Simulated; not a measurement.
**CH$_{6}$FOSbSi: molecular dynamics (part 1 of 3)**

CH$_{6}$FOSbSi, computed with RKS PBE/def2-SVP.

The geometry comes from this level: PBE0-D4/def2-TZVP. Figures and captions count atoms from 1; the log counts them from 0 in places.

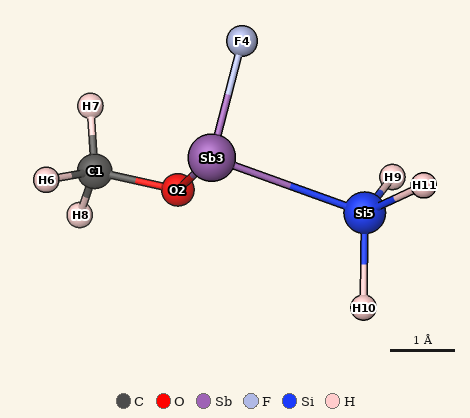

Figure 1. The structure as given in the input (ball-and-stick view, seen at a tilt; atoms are numbered from 1 in the order of the input). Sticks mark near contacts.

Results in brief:

```csv
quantity,value
outcome,finished
mean temperature over the second half,387 K
trajectory,"50 steps, 50 fs"
ensemble,nve
temperature in the input,700 K
time step,1 fs
potential energy (last step),−20296.1854 eV
SCF solution under orbital rotations (last step),stable
largest force (length of the vector) (last step),1.624 eV/Å
dipole moment (last step),2.07 D
hardware,"4 threads of Intel Xeon, 15 GiB of memory available, shared host"
wall time,40 s (CPU time 2.4 min)
peak memory,0.53 GiB
```

Notes:

So short a trajectory is not equilibrated.

Input file:
```yaml
crystal:
  periodic: [false, false, false]
  atoms:
    - {symbol: C, position_ang: [-0.530202, 1.655879, -1.476747]}
    - {symbol: O, position_ang: [-0.198830, 0.844017, -0.370683]}
    - {symbol: Sb, position_ang: [0.907610, -0.742557, -0.631251]}
    - {symbol: F, position_ang: [-0.505795, -1.941419, -1.165996]}
    - {symbol: Si, position_ang: [0.605144, -1.306018, 1.889599]}
    - {symbol: H, position_ang: [0.296963, 1.754393, -2.192522]}
    - {symbol: H, position_ang: [-1.401071, 1.258655, -2.008617]}
    - {symbol: H, position_ang: [-0.775935, 2.653344, -1.103899]}
    - {symbol: H, position_ang: [-0.835483, -1.204528, 2.227762]}
    - {symbol: H, position_ang: [1.400024, -0.346008, 2.701563]}
    - {symbol: H, position_ang: [1.103074, -2.682858, 2.151489]}
basis:
  gaussian: {orbitals: def2-SVP}
hamiltonian: {xc: {name: PBE}}
md: {timestep: 1 fs, n_steps: 50, ensemble: nve, temperature: 700, initial_velocities: maxwell_boltzmann, seed: 879}
```

Run as:
```bash
dft run in.yaml --threads 4 --pin off --events-out ev --progress --plain --max-ram 11315MiB
```

The program's output:
```
Functional definition: PBE
  name "PBE"
  cite "Perdew, Burke & Ernzerhof, Phys. Rev. Lett. 77, 3865 (1996) doi:10.1103/PhysRevLett.77.3865"
  parent pbe
  parameter kappa = 0.804
  parameter beta = 0.06672455060314922
  exchange = pbe_x(kappa = kappa, mu = beta*pi^2/3)
  correlation = pbe_c(beta = beta)
1309 factors; their error is unknown
mean field evaluation 1: about -20287.2784 eV, gradient 6.5e1 eV
mean field evaluation 2: about -20190.7770 eV, gradient 2.0e2 eV
mean field evaluation 4: about -20295.8124 eV, gradient 2.1e1 eV
mean field evaluation 8: about -20296.5973 eV, gradient 1.5e-1 eV
mean field evaluation 16: about -20296.5369 eV, gradient 4.4e-4 eV
mean field -20296.53685847 eV, -745.8839720621 hartree, gradient 2.8e-5 eV, S^2 0.000000; 0 other end points of the search recorded, 0 dependent functions left out
the calculation of the forces begins
reference -20296.53689705 eV, -745.8839734799 hartree; 33, 33 occupied and 83, 83 virtual orbitals, 1309 factors
md step     0: t =     0.00 fs  T =   700.0 K  F+E_penalty+E_count = -20296.53685847 eV  E_kin = 0.814338 eV  conserved = -20295.72252048 eV  (28 SCF iters)
these checks for a lower state are left out or cut short: starts, cluster_reference, orbital_swaps, neighbouring_geometries, increment
1309 factors; their error is unknown
mean field -20296.50184419 eV, -745.8826853110 hartree, gradient 1.8e-5 eV, S^2 0.000000; 0 other end points of the search recorded, 0 dependent functions left out
the calculation of the forces begins
reference -20296.50188287 eV, -745.8826867322 hartree; 33, 33 occupied and 83, 83 virtual orbitals, 1309 factors
md step     1: t =     1.00 fs  T =   672.2 K  F+E_penalty+E_count = -20296.50184419 eV  E_kin = 0.782024 eV  conserved = -20295.71982007 eV  (29 SCF iters)
[... from here on the SCF iterations and repeated set-up lines of each step are left out, up to the last step ...]
md step     2: t =     2.00 fs  T =   590.8 K  F+E_penalty+E_count = -20296.40210502 eV  E_kin = 0.687356 eV  conserved = -20295.71474921 eV  (29 SCF iters)
md step     3: t =     3.00 fs  T =   513.5 K  F+E_penalty+E_count = -20296.31064795 eV  E_kin = 0.597408 eV  conserved = -20295.71324015 eV  (30 SCF iters)
md step     4: t =     4.00 fs  T =   465.4 K  F+E_penalty+E_count = -20296.25494390 eV  E_kin = 0.541437 eV  conserved = -20295.71350712 eV  (30 SCF iters)
md step     5: t =     5.00 fs  T =   446.1 K  F+E_penalty+E_count = -20296.23269971 eV  E_kin = 0.518952 eV  conserved = -20295.71374775 eV  (30 SCF iters)
md step     6: t =     6.00 fs  T =   448.9 K  F+E_penalty+E_count = -20296.23735606 eV  E_kin = 0.522226 eV  conserved = -20295.71513019 eV  (29 SCF iters)
md step     7: t =     7.00 fs  T =   456.3 K  F+E_penalty+E_count = -20296.24788267 eV  E_kin = 0.530803 eV  conserved = -20295.71707958 eV  (30 SCF iters)
md step     8: t =     8.00 fs  T =   452.0 K  F+E_penalty+E_count = -20296.24161148 eV  E_kin = 0.525827 eV  conserved = -20295.71578465 eV  (29 SCF iters)
md step     9: t =     9.00 fs  T =   455.3 K  F+E_penalty+E_count = -20296.24237718 eV  E_kin = 0.529650 eV  conserved = -20295.71272749 eV  (30 SCF iters)
md step    10: t =    10.00 fs  T =   492.1 K  F+E_penalty+E_count = -20296.28889130 eV  E_kin = 0.572503 eV  conserved = -20295.71638788 eV  (30 SCF iters)
md step    11: t =    11.00 fs  T =   524.5 K  F+E_penalty+E_count = -20296.33105428 eV  E_kin = 0.610139 eV  conserved = -20295.72091575 eV  (29 SCF iters)
md step    12: t =    12.00 fs  T =   507.0 K  F+E_penalty+E_count = -20296.30707882 eV  E_kin = 0.589827 eV  conserved = -20295.71725169 eV  (29 SCF iters)
md step    13: t =    13.00 fs  T =   472.6 K  F+E_penalty+E_count = -20296.26214981 eV  E_kin = 0.549757 eV  conserved = -20295.71239274 eV  (30 SCF iters)
md step    14: t =    14.00 fs  T =   472.4 K  F+E_penalty+E_count = -20296.26280692 eV  E_kin = 0.549561 eV  conserved = -20295.71324631 eV  (31 SCF iters)
md step    15: t =    15.00 fs  T =   502.5 K  F+E_penalty+E_count = -20296.30050554 eV  E_kin = 0.584552 eV  conserved = -20295.71595358 eV  (30 SCF iters)
md step    16: t =    16.00 fs  T =   531.1 K  F+E_penalty+E_count = -20296.33484203 eV  E_kin = 0.617872 eV  conserved = -20295.71696968 eV  (29 SCF iters)
md step    17: t =    17.00 fs  T =   540.0 K  F+E_penalty+E_count = -20296.34553557 eV  E_kin = 0.628161 eV  conserved = -20295.71737482 eV  (31 SCF iters)
md step    18: t =    18.00 fs  T =   521.7 K  F+E_penalty+E_count = -20296.32452581 eV  E_kin = 0.606896 eV  conserved = -20295.71763030 eV  (29 SCF iters)
md step    19: t =    19.00 fs  T =   479.1 K  F+E_penalty+E_count = -20296.27264324 eV  E_kin = 0.557310 eV  conserved = -20295.71533361 eV  (32 SCF iters)
md step    20: t =    20.00 fs  T =   444.7 K  F+E_penalty+E_count = -20296.22862438 eV  E_kin = 0.517324 eV  conserved = -20295.71130035 eV  (32 SCF iters)
md step    21: t =    21.00 fs  T =   458.5 K  F+E_penalty+E_count = -20296.24668895 eV  E_kin = 0.533401 eV  conserved = -20295.71328831 eV  (31 SCF iters)
md step    22: t =    22.00 fs  T =   497.6 K  F+E_penalty+E_count = -20296.29805318 eV  E_kin = 0.578861 eV  conserved = -20295.71919234 eV  (31 SCF iters)
md step    23: t =    23.00 fs  T =   502.1 K  F+E_penalty+E_count = -20296.30311661 eV  E_kin = 0.584072 eV  conserved = -20295.71904441 eV  (31 SCF iters)
md step    24: t =    24.00 fs  T =   469.3 K  F+E_penalty+E_count = -20296.26099915 eV  E_kin = 0.545908 eV  conserved = -20295.71509067 eV  (31 SCF iters)
md step    25: t =    25.00 fs  T =   437.7 K  F+E_penalty+E_count = -20296.22421683 eV  E_kin = 0.509227 eV  conserved = -20295.71499024 eV  (33 SCF iters)
md step    26: t =    26.00 fs  T =   413.7 K  F+E_penalty+E_count = -20296.19796477 eV  E_kin = 0.481276 eV  conserved = -20295.71668909 eV  (33 SCF iters)
md step    27: t =    27.00 fs  T =   382.4 K  F+E_penalty+E_count = -20296.16058914 eV  E_kin = 0.444830 eV  conserved = -20295.71575937 eV  (32 SCF iters)
md step    28: t =    28.00 fs  T =   350.8 K  F+E_penalty+E_count = -20296.12234927 eV  E_kin = 0.408094 eV  conserved = -20295.71425504 eV  (32 SCF iters)
md step    29: t =    29.00 fs  T =   333.8 K  F+E_penalty+E_count = -20296.10310368 eV  E_kin = 0.388272 eV  conserved = -20295.71483159 eV  (32 SCF iters)
md step    30: t =    30.00 fs  T =   328.5 K  F+E_penalty+E_count = -20296.09772311 eV  E_kin = 0.382160 eV  conserved = -20295.71556282 eV  (31 SCF iters)
md step    31: t =    31.00 fs  T =   332.5 K  F+E_penalty+E_count = -20296.10081375 eV  E_kin = 0.386798 eV  conserved = -20295.71401622 eV  (31 SCF iters)
md step    32: t =    32.00 fs  T =   358.2 K  F+E_penalty+E_count = -20296.13164220 eV  E_kin = 0.416689 eV  conserved = -20295.71495321 eV  (31 SCF iters)
md step    33: t =    33.00 fs  T =   388.9 K  F+E_penalty+E_count = -20296.17215434 eV  E_kin = 0.452429 eV  conserved = -20295.71972566 eV  (32 SCF iters)
md step    34: t =    34.00 fs  T =   377.6 K  F+E_penalty+E_count = -20296.15824999 eV  E_kin = 0.439249 eV  conserved = -20295.71900107 eV  (32 SCF iters)
md step    35: t =    35.00 fs  T =   330.8 K  F+E_penalty+E_count = -20296.09817673 eV  E_kin = 0.384825 eV  conserved = -20295.71335138 eV  (31 SCF iters)
md step    36: t =    36.00 fs  T =   304.5 K  F+E_penalty+E_count = -20296.06649729 eV  E_kin = 0.354238 eV  conserved = -20295.71225951 eV  (33 SCF iters)
md step    37: t =    37.00 fs  T =   316.0 K  F+E_penalty+E_count = -20296.08224725 eV  E_kin = 0.367570 eV  conserved = -20295.71467719 eV  (30 SCF iters)
md step    38: t =    38.00 fs  T =   342.0 K  F+E_penalty+E_count = -20296.11329575 eV  E_kin = 0.397832 eV  conserved = -20295.71546338 eV  (33 SCF iters)
md step    39: t =    39.00 fs  T =   368.2 K  F+E_penalty+E_count = -20296.14388625 eV  E_kin = 0.428355 eV  conserved = -20295.71553162 eV  (32 SCF iters)
md step    40: t =    40.00 fs  T =   389.9 K  F+E_penalty+E_count = -20296.17007753 eV  E_kin = 0.453581 eV  conserved = -20295.71649684 eV  (32 SCF iters)
md step    41: t =    41.00 fs  T =   398.4 K  F+E_penalty+E_count = -20296.18009836 eV  E_kin = 0.463449 eV  conserved = -20295.71664897 eV  (32 SCF iters)
md step    42: t =    42.00 fs  T =   397.5 K  F+E_penalty+E_count = -20296.17661433 eV  E_kin = 0.462375 eV  conserved = -20295.71423914 eV  (31 SCF iters)
md step    43: t =    43.00 fs  T =   412.7 K  F+E_penalty+E_count = -20296.19364338 eV  E_kin = 0.480091 eV  conserved = -20295.71355265 eV  (32 SCF iters)
md step    44: t =    44.00 fs  T =   447.3 K  F+E_penalty+E_count = -20296.23782096 eV  E_kin = 0.520352 eV  conserved = -20295.71746888 eV  (31 SCF iters)
md step    45: t =    45.00 fs  T =   463.8 K  F+E_penalty+E_count = -20296.25815772 eV  E_kin = 0.539502 eV  conserved = -20295.71865618 eV  (32 SCF iters)
md step    46: t =    46.00 fs  T =   451.8 K  F+E_penalty+E_count = -20296.24049435 eV  E_kin = 0.525582 eV  conserved = -20295.71491275 eV  (31 SCF iters)
md step    47: t =    47.00 fs  T =   446.3 K  F+E_penalty+E_count = -20296.23354613 eV  E_kin = 0.519150 eV  conserved = -20295.71439645 eV  (31 SCF iters)
md step    48: t =    48.00 fs  T =   453.2 K  F+E_penalty+E_count = -20296.24478366 eV  E_kin = 0.527250 eV  conserved = -20295.71753395 eV  (31 SCF iters)
md step    49: t =    49.00 fs  T =   441.5 K  F+E_penalty+E_count = -20296.23148883 eV  E_kin = 0.513656 eV  conserved = -20295.71783258 eV  (32 SCF iters)
these checks for a lower state are left out or cut short: starts, cluster_reference, orbital_swaps, neighbouring_geometries, increment
1309 factors; their error is unknown
mean field -20296.18533761 eV, -745.8710539087 hartree, gradient 2.2e-5 eV, S^2 0.000000; 0 other end points of the search recorded, 0 dependent functions left out
the calculation of the forces begins
reference -20296.18537646 eV, -745.8710553363 hartree; 33, 33 occupied and 83, 83 virtual orbitals, 1309 factors
1309 factors; their error is unknown
mean field evaluation 416: about -20295.1559 eV, gradient 2.4e1 eV
mean field -20296.18533761 eV, -745.8710539087 hartree, gradient 2.2e-5 eV, S^2 0.000000; 1 other end points of the search recorded, 0 dependent functions left out
the calculation of the forces begins
reference -20296.18537646 eV, -745.8710553363 hartree; 33, 33 occupied and 83, 83 virtual orbitals, 1309 factors
md step    50: t =    50.00 fs  T =   403.9 K  F+E_penalty+E_count = -20296.18533761 eV  E_kin = 0.469819 eV  conserved = -20295.71551894 eV  (29 SCF iters)
```

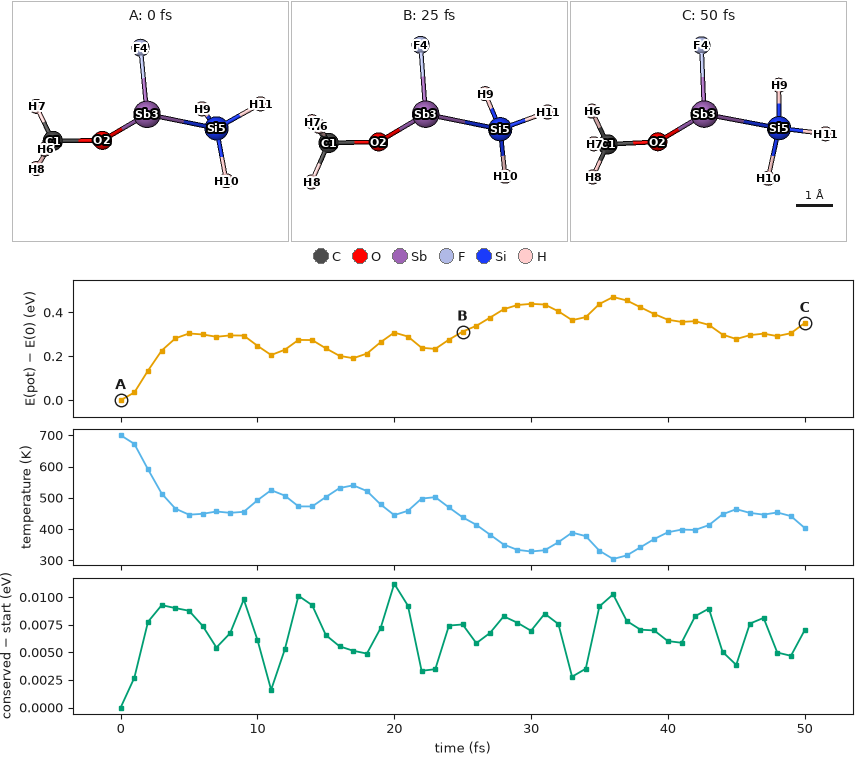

Figure 2. Frames of the molecular dynamics (ball-and-stick, seen at a tilt) above the curves, on which the letters mark them. The trajectory kept here has 51 frames over 50 fs. The temperature starts at 700 K, ranges from 305 to 700 K and averages 387 K over the second half. The potential energy ends 0.352 eV above its first value. The conserved quantity stays within 0.011 eV. After an unweighted best fit of the last frame on the first, the root-mean-square displacement is 0.79 Å, and H7 has moved furthest (1.32 Å).

```
Total energy: -20296.18537646 eV, -745.8710553363 hartree
Atom 0 at    -0.592943     1.809555    -1.435784 Å, force    -0.471601     0.318946    -0.671367 eV/Å
Atom 1 at    -0.185442     0.911257    -0.426074 Å, force     0.168841     0.227848     0.235262 eV/Å
Atom 2 at     0.932737    -0.741165    -0.672991 Å, force    -0.452294    -0.659833     0.818902 eV/Å
Atom 3 at    -0.513607    -2.039140    -1.141022 Å, force     0.277059     0.298775    -0.066277 eV/Å
Atom 4 at     0.531972    -1.364648     2.054377 Å, force     1.178361     0.003270    -1.117031 eV/Å
Atom 5 at    -0.865816     1.276020    -2.403144 Å, force     0.116106     0.338022     0.474175 eV/Å
Atom 6 at    -1.576904     2.253018    -1.034387 Å, force     1.100533     0.057716    -0.616947 eV/Å
Atom 7 at     0.189617     2.630503    -1.745467 Å, force    -1.033556    -0.962806     0.741241 eV/Å
Atom 8 at    -0.817001    -2.080354     2.170913 Å, force     0.487911     0.329309     0.179145 eV/Å
Atom 9 at     0.751568    -0.013863     2.709496 Å, force    -0.391082    -0.276908     0.150427 eV/Å
Atom 10 at     1.791986    -2.223517     2.449647 Å, force    -0.980279     0.325663    -0.127531 eV/Å
Dipole moment:     0.366059     0.226347    -0.030059 e Å
```

Trajectory as extended XYZ (Å, eV, eV/Å), 41 of the 51 frames kept, from step=0 to step=50:
```
11
Properties=species:S:1:pos:R:3:forces:R:3 step=0 time_fs=0.0 energy=-20296.53686 temperature=700.0
C    -0.5302    1.6559   -1.4767    0.1262  -0.2254   0.3148
O    -0.1988    0.8440   -0.3707   -0.6457   0.8767   0.5018
Sb    0.9076   -0.7426   -0.6313    1.6303  -0.3675  -0.0931
F    -0.5058   -1.9414   -1.1660   -0.8324  -0.7774  -0.3227
Si    0.6051   -1.3060    1.8896    0.0222   0.0769  -0.1470
H     0.2970    1.7544   -2.1925    0.4011   0.1049  -0.4442
H    -1.4011    1.2587   -2.0086   -0.4879  -0.1523  -0.3436
H    -0.7759    2.6533   -1.1039   -0.1553   0.5629   0.1518
H    -0.8355   -1.2045    2.2278   -0.3182   0.0100   0.0983
H     1.4000   -0.3460    2.7016    0.1652   0.1998   0.2144
H     1.1031   -2.6829    2.1515    0.0945  -0.3085   0.0694
11
Properties=species:S:1:pos:R:3:forces:R:3 step=1 time_fs=1.0 energy=-20296.50184 temperature=672.2
C    -0.5355    1.6524   -1.4808    0.8345   1.4245   1.2630
O    -0.1981    0.8453   -0.3714   -0.6544   0.8277   0.3849
Sb    0.9071   -0.7431   -0.6335    1.8072  -0.2546   0.0322
F    -0.5004   -1.9377   -1.1636   -0.9915  -0.9070  -0.3742
Si    0.6044   -1.3071    1.8990    0.0677  -0.2815  -0.1082
H     0.2899    1.7626   -2.2036    0.2836  -0.0528  -0.3957
H    -1.4080    1.2837   -1.9818   -1.1632  -0.3852  -0.7136
H    -0.7319    2.6986   -1.0816   -0.0663  -0.6473  -0.3539
H    -0.8645   -1.2179    2.1837   -0.0213  -0.0175   0.1148
H     1.3964   -0.3369    2.7179    0.0292   0.0943   0.1501
H     1.1313   -2.7088    2.1587   -0.1254   0.1994   0.0008
11
Properties=species:S:1:pos:R:3:forces:R:3 step=2 time_fs=2.0 energy=-20296.40211 temperature=590.8
C    -0.5401    1.6500   -1.4839    1.3734   2.4645   1.7110
O    -0.1977    0.8470   -0.3719   -0.6621   0.7861   0.2546
Sb    0.9068   -0.7437   -0.6357    1.9622  -0.1381   0.1514
F    -0.4954   -1.9345   -1.1613   -1.1383  -1.0264  -0.4204
Si    0.6037   -1.3083    1.9084    0.0699  -0.5356  -0.0819
H     0.2855    1.7703   -2.2185    0.0542  -0.2121  -0.2476
H    -1.4262    1.3051   -1.9618   -1.4040  -0.4178  -0.8170
H    -0.6885    2.7377   -1.0628   -0.1225  -1.4658  -0.7142
H    -0.8938   -1.2315    2.1407    0.2950  -0.0387   0.1426
H     1.3930   -0.3270    2.7357   -0.1115  -0.0259   0.0707
H     1.1584   -2.7328    2.1659   -0.3164   0.6097  -0.0494
```
